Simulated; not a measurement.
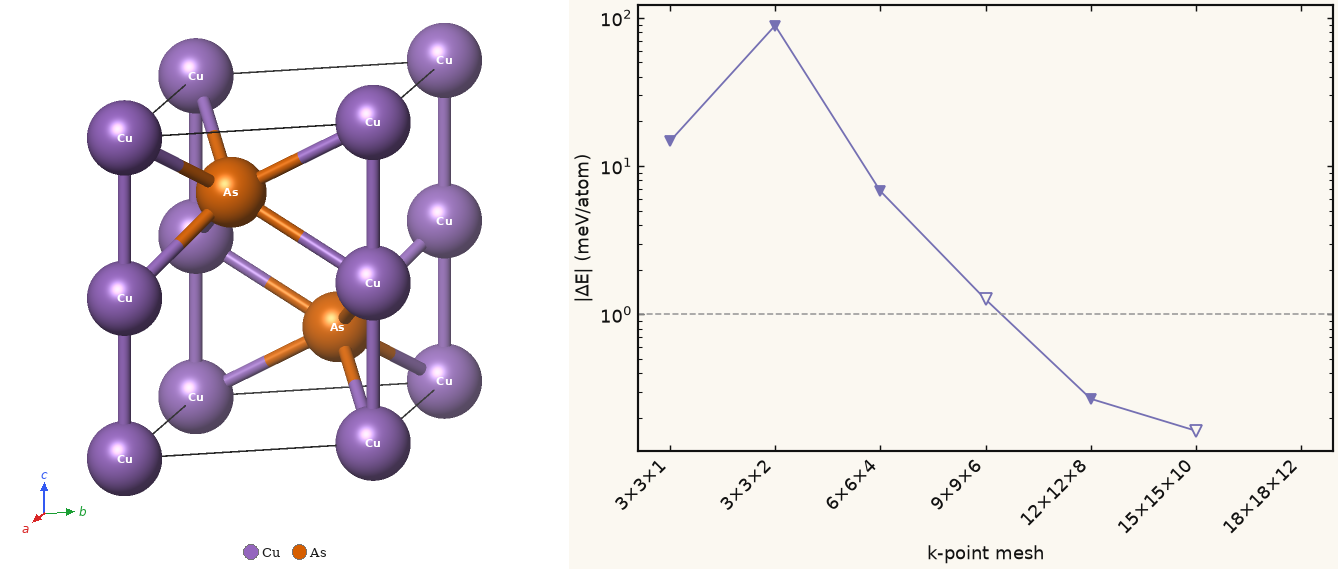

Beside the plot: the structure.

Convergence test: the k-point mesh is varied and all else is held.
CuAs (P6_3/mmc, 4 atoms in the cell); the program, DFT r2SCAN, scalar-relativistic, plane waves, PAW; cutoff 500 eV, Gaussian smearing of 0.1 eV.
ΔE is the free energy less its value at the densest setting, 18×18×12.
Dashed lines or grey bands mark the tolerance: 1 meV/atom.
On logarithmic panels, open markers lie below the reference value and filled ones above.

**From which setting is the free energy converged to 1 meV/atom?**

The free energy is within 1 meV/atom of the densest setting's value from 12×12×8 on. It is off by 15 meV/atom at 3×3×1, 89 meV/atom at 3×3×2, 6.8 meV/atom at 6×6×4 and 1.3 meV/atom at 9×9×6 (on both sides of it). The system is metallic at this level.

Run times: 7 timed runs behind this (r2SCAN single point; inputs of 4 atoms) took 1.3 to 24 s of wall time each (median 4.6 s), on 2 threads (processor not recorded). The program was a development build.
